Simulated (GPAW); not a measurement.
# Near-edge structure at the O K edge of IrO2 (P4_2/mnm)

How does the O K edge of IrO2 (P4_2/mnm) move when the bonds are compressed or stretched?

Calculated with GPAW 26.7.0; X-ray absorption from dipole matrix elements to empty bands, plane-wave PAW PBE, without spin-orbit coupling.

### 1. Set-up

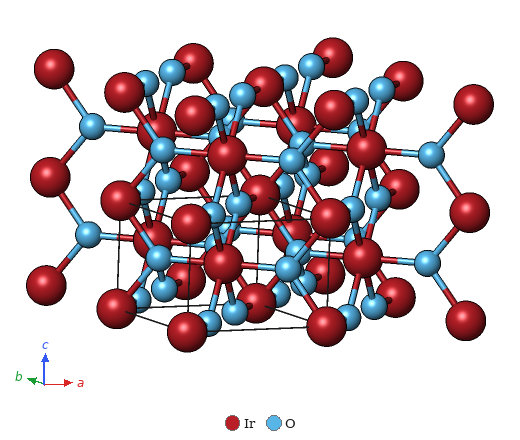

Start, viewed slightly off an axis; iridium red, oxygen blue. 2×2×2 cells are drawn. Some periodic images of atoms are drawn too.

As a file:

```xyz
6
Lattice="4.5051 0.0000 0.0000 0.0000 4.5051 0.0000 0.0000 0.0000 3.1586" Properties=species:S:1:pos:R:3 pbc="T T T"
Ir    2.2525    2.2525    1.5793
Ir    0.0000    0.0000    0.0000
O     3.6388    0.8663    1.5793
O     3.1189    3.1189    0.0000
O     0.8663    3.6388    1.5793
O     1.3862    1.3862    0.0000
```

### 2. The field without a hole

The ground state comes first: it tells whether the system has a gap, which decides how the excited electron is treated.

scf.py

```python
import numpy as np
from ase import Atoms
from ase.parallel import parprint, paropen
from gpaw import GPAW, PW, FermiDirac, Mixer, MixerDif, setup_paths
from gpaw.test import gen
setup_paths.insert(0, '.')
gen('O', name='nch1s', xcname='PBE', corehole=(1, 0, 0), write_xml=True)
from gpaw.mpi import world
world.barrier()

atoms = Atoms('Ir2O4',
    cell=[[4.5051, 0, 0],
     [0, 4.5051, 0],
     [0, 0, 3.1586]],
    scaled_positions=[[0.5, 0.5, 0.5],
     [0, 0, 0],
     [0.8077, 0.1923, 0.5],
     [0.6923, 0.6923, 0],
     [0.1923, 0.8077, 0.5],
     [0.3077, 0.3077, 0]],
    pbc=True)
atoms.calc = calc = GPAW(legacy_gpaw=True, mode=PW(500, force_complex_dtype=True), xc='PBE', setups={2: 'nch1s'},
    kpts={'size': (6, 6, 8), 'gamma': True}, occupations=FermiDirac(0.05),
    charge=0, mixer=Mixer(0.1, 5, 50), maxiter=150,
    convergence={'density': 0.0001, 'eigenstates': 1e-6}, txt='scf.txt')
energy = atoms.get_potential_energy() + calc.get_reference_energy()
ef = calc.get_fermi_level()
out = dict(energy=energy, fermi=ef, forces=atoms.get_forces().tolist())
parprint(f'all-electron energy {energy:.4f} eV, Fermi level {ef:.4f} eV')
ev = np.array([[calc.get_eigenvalues(k, s) for k in range(len(calc.get_ibz_k_points()))] for s in range(calc.get_number_of_spins())])
out['homo'], out['lumo'], out['counts'] = ev[ev < ef].max(), ev[ev > ef].min(), sorted(set((ev < ef).sum((0, 2)).tolist()))
out['filled'] = (ev[:, 0] < ef).sum(1).tolist()
import json
with paropen('out.json', 'w') as f:
    json.dump(out, f)
```

Run with:

```bash
$ OMP_NUM_THREADS=1 mpirun -n 4 gpaw python scf.py
```

Numbers of over 12 decimals in the logs are rounded to 6 here.

The program printed:

```text
Input parameters:
  convergence: {density: 0.0001,
                eigenstates: 1e-06}
  kpts: {gamma: True,
         size: (6, 6, 8)}
  maxiter: 150
  mixer: {backend: pulay,
          beta: 0.1,
          method: separate,
          nmaxold: 5,
          weight: 50}
  mode: {ecut: 500.0,
         force_complex_dtype: True,
         name: pw}
  occupations: {fixmagmom: False,
                name: fermi-dirac,
                width: 0.05}
  setups: {2: nch1s}
  xc: PBE

Initialize ...

[... PAW data sets ...]

Reference energy: -977133.107990  # eV

Spin-paired calculation

[... convergence settings ...]
Symmetries present (total): 4
  [... symmetry matrices ...]

288 k-points: 6 x 6 x 8 Monkhorst-Pack grid + [1/12,1/12,1/16]
65 k-points in the irreducible part of the Brillouin zone
       k-points in crystal coordinates                weights
   0:     0.00000000    0.00000000    0.00000000          1/288
   1:     0.00000000    0.00000000    0.12500000          2/288
   2:     0.00000000    0.00000000    0.25000000          2/288
   3:     0.00000000    0.00000000    0.37500000          2/288
   4:     0.00000000    0.00000000    0.50000000          1/288
   5:     0.16666667   -0.16666667    0.00000000          2/288
   6:     0.16666667   -0.16666667    0.12500000          4/288
   7:     0.16666667   -0.16666667    0.25000000          4/288
   8:     0.16666667   -0.16666667    0.37500000          4/288
   9:     0.16666667   -0.16666667    0.50000000          2/288
          ...
  64:     0.50000000    0.50000000    0.50000000          1/288

Wave functions: Plane wave expansion
  Cutoff energy: 500.000 eV
  Number of coefficients (min, max): 1612, 1660
  Pulay-stress correction: 0.000000 eV/Ang^3 (de/decut=0.000000)
  Using FFTW library
  Wavefunction extrapolation:
    Improved wavefunction reuse through dual PAW basis

Occupation numbers: Fermi-Dirac:
  width: 0.0500  # eV

Eigensolver
   Davidson(niter=2)

Densities:
  Coarse grid: 24*24*18 grid
  Fine grid: 48*48*36 grid
  Total Charge: 0.000000

Density mixing:
  Method: separate
  Backend: pulay
  Linear mixing parameter: 0.1
  old densities: 5
  Width of damping distribution: 1.1
  Damping of long wavelength oscillations: 50

[... Hamiltonian set-up ...]
Number of atoms: 6
Number of atomic orbitals: 40
Number of bands in calculation: 37
Number of valence electrons: 54
Bands to converge: occupied

... initialized

Initializing position-dependent things.

Density initialized from atomic densities
Creating initial wave functions:
  37 bands from LCAO basis set

Positions:
   0 Ir     2.252550    2.252550    1.579300    ( 0.0000,  0.0000,  0.0000)
   1 Ir     0.000000    0.000000    0.000000    ( 0.0000,  0.0000,  0.0000)
   2 O      3.638769    0.866331    1.579300    ( 0.0000,  0.0000,  0.0000)
   3 O      3.118881    3.118881    0.000000    ( 0.0000,  0.0000,  0.0000)
   4 O      0.866331    3.638769    1.579300    ( 0.0000,  0.0000,  0.0000)
   5 O      1.386219    1.386219    0.000000    ( 0.0000,  0.0000,  0.0000)

Unit cell:
           periodic     x           y           z      points  spacing
  1. axis:    yes    4.505100    0.000000    0.000000    24     0.1877
  2. axis:    yes    0.000000    4.505100    0.000000    24     0.1877
  3. axis:    yes    0.000000    0.000000    3.158600    18     0.1755

  Lengths:   4.505100   4.505100   3.158600
  Angles:   90.000000  90.000000  90.000000

Effective grid spacing dv^(1/3) = 0.1835

iter:   1   -46.089565
iter:   2   -44.070725   -1.30  -1.10
iter:   3   -42.762736   -1.12  -1.23
iter:   4   -42.765177   -2.68  -1.53
iter:   5   -43.618547   -1.27  -1.54
iter:   6   -42.766602   -1.67  -1.68
iter:   7   -42.768303   -2.43  -2.57
iter:   8   -42.760512c  -3.86  -2.58
iter:   9   -42.760646c  -4.72  -3.18
iter:  10   -42.760587c  -5.84  -3.39
iter:  11   -42.760607c  -5.55  -3.54
iter:  12   -42.760600c  -6.41c -4.10c

Converged after 12 iterations.

Dipole moment: (0.000021, -0.000021, 0.000000) |e|*Ang

Energy contributions relative to reference atoms: (reference = -977133.107990)

Kinetic:        +33.808748
Potential:      -32.247065
External:        +0.000000
XC:             -43.762302
Entropy (-ST):   -0.022686
Local:           -0.548638
SIC:             +0.000000
--------------------------
Free energy:    -42.771943
Extrapolated:   -42.760600

Showing only first 2 kpts
 Kpt  Band  Eigenvalues  Occupancy
  0    25      6.58212    2.00000
  0    26      6.67707    2.00000
  0    27      9.67378    0.00000
  0    28     10.11828    0.00000

  1    25      7.28500    2.00000
  1    26      7.28500    2.00000
  1    27      9.96601    0.00000
  1    28     10.03529    0.00000

Fermi level: 8.85882

No gap
No difference between direct/indirect transitions

Forces in eV/Ang:
  0 Ir    0.00016   -0.00016    0.00000
  1 Ir    0.00134   -0.00134    0.00000
  2 O     0.06500   -0.06500    0.00000
  3 O    -0.06411   -0.06510    0.00000
  4 O    -0.06409    0.06409    0.00000
  5 O     0.06510    0.06411    0.00000
Scalar-relativistic atomic PBE calculation for O (Oxygen, Z=8)
Core hole in 1s state (1s occupation: 2.0)
300 radial gridpoints.
|------------------------------------------------|
|------------------------------------------------|
[... the atom generator's iteration count ...]

Energy contributions:
-------------------------
Kinetic:      +74.889487
XC:            -8.275248
Potential:   -141.614183
-------------------------
Total:        -74.999944

state      eigenvalue         ekin         rmax
-----------------------------------------------
1s^2.0 :   -18.913699    29.145489        0.129
2s^2.0 :    -0.880545     3.220963        0.871
2p^4.0 :    -0.331818     2.539146        0.819
-----------------------------------------------
(units: Bohr and Hartree)

Generating PAW setup
Kinetic energy of the core from tauc = 58.337696
Cutoffs:
rc(s)=1.300
rc(p)=1.130
rc(d)=1.170
rc(vbar)=1.300
rc(comp)=1.260
rc(nct)=1.300

Kinetic energy of the core states: 58.290978
Charge: 0.0
Core electrons: 2.0
Valence electrons: 6.0
Pseudo-core charge: 0.000736
Shape function alpha=6.299
Pseudo-electron charge 5.680117
state    eigenvalue         norm
--------------------------------
2s(2) :    -0.880545     1.081993
*s    :     0.119455
2p(4) :    -0.331818     0.878848
*p    :     0.668182
*d    :     0.000000
--------------------------------

Diagonalizing with gridspacing h=0.050

state   all-electron     PAW
-------------------------------
2s:      -0.880545    -0.881653
2p:      -0.331818    -0.335594
*d:                    0.049820
*f:                    0.077145
-------------------------------
all-electron energy -977175.8686 eV, Fermi level 8.8588 eV
```

Wall time 22 s (4 MPI ranks of Arm Neoverse V1, shared host); peak memory 0.21 GiB.

The mesh shows no gap, so the system is treated as a metal and the core electron is put at the Fermi level (neutral cell).

### 3. Reference energy of the supercell

The photon energy needs a difference of total energies, so the cell and mesh of the coming hole run are first run without a hole.

scf.py: that of step 2 with these lines changed.

```diff
@@ -10,15 +10,21 @@
 
-atoms = Atoms('Ir2O4',
-    cell=[[4.5051, 0, 0],
-     [0, 4.5051, 0],
-     [0, 0, 3.1586]],
-    scaled_positions=[[0.5, 0.5, 0.5],
+atoms = Atoms('Ir4O8',
+    cell=[[4.5051, 0, 3.1586],
+     [0, 4.5051, 3.1586],
+     [-4.5051, 0, 3.1586]],
+    scaled_positions=[[0.25, 0.5, 0.75],
+     [0.75, 0.5, 0.25],
      [0, 0, 0],
-     [0.8077, 0.1923, 0.5],
-     [0.6923, 0.6923, 0],
-     [0.1923, 0.8077, 0.5],
-     [0.3077, 0.3077, 0]],
+     [0.5, 0, 0.5],
+     [0.5577, 0.1923, 0.75],
+     [0.0577, 0.1923, 0.25],
+     [0, 0.6923, 0.3077],
+     [0.5, 0.6923, 0.8077],
+     [0.9423, 0.8077, 0.75],
+     [0.4423, 0.8077, 0.25],
+     [0, 0.3077, 0.6923],
+     [0.5, 0.3077, 0.1923]],
     pbc=True)
-atoms.calc = calc = GPAW(legacy_gpaw=True, mode=PW(500, force_complex_dtype=True), xc='PBE', setups={2: 'nch1s'},
-    kpts={'size': (6, 6, 8), 'gamma': True}, occupations=FermiDirac(0.05),
+atoms.calc = calc = GPAW(legacy_gpaw=True, mode=PW(500, force_complex_dtype=True), xc='PBE', setups={4: 'nch1s'},
+    kpts={'size': (5, 5, 5), 'gamma': True}, occupations=FermiDirac(0.1),
     charge=0, mixer=Mixer(0.1, 5, 50), maxiter=150,
```

The program printed:

```text
Input parameters:
  convergence: {density: 0.0001,
                eigenstates: 1e-06}
  kpts: {gamma: True,
         size: (5, 5, 5)}
  maxiter: 150
  mixer: {backend: pulay,
          beta: 0.1,
          method: separate,
          nmaxold: 5,
          weight: 50}
  mode: {ecut: 500.0,
         force_complex_dtype: True,
         name: pw}
  occupations: {fixmagmom: False,
                name: fermi-dirac,
[...]
2s(2) :    -0.880545     1.081993
*s    :     0.119455
2p(4) :    -0.331818     0.878848
*p    :     0.668182
*d    :     0.000000
--------------------------------

Diagonalizing with gridspacing h=0.050

state   all-electron     PAW
-------------------------------
2s:      -0.880545    -0.881653
2p:      -0.331818    -0.335594
*d:                    0.049820
*f:                    0.077145
-------------------------------
all-electron energy -1954351.7092 eV, Fermi level 8.8819 eV
[key lines of the parts left out:]
Converged after 14 iterations.
Dipole moment: (-0.000000, 0.000000, -0.000000) |e|*Ang
Free energy:    -85.592963
Fermi level: 8.88193
```

Elapsed: 72 s, on 4 MPI ranks; peak memory 0.3 GiB; 4.8 min of CPU time.

Reference energy: -1954351.709 eV with the cores included.

(Continued in part 2 of 4.)

[Banner, clock and machine lines of the logs are left out without a mark of their own.]

[Logs are printed without paths, hosts, clocks, repeated set-up lines and the standing remarks that a program may print on its own settings, such as how far it seeks lower states.]

[Hosts, paths, dates, database ids (printed as entryN), source tags and the programs' standing remarks are cut or masked in the printed files.]

[Lists of maxima count a maximum above −3 eV only where it reaches 4 % of the highest in the window and stands out from its surroundings by 2 % of it (1.5 % where it reaches 55 %); shoulders and weaker maxima are passed over, and of the rest the first, up to two pre-edge ones and the few strongest are named.]
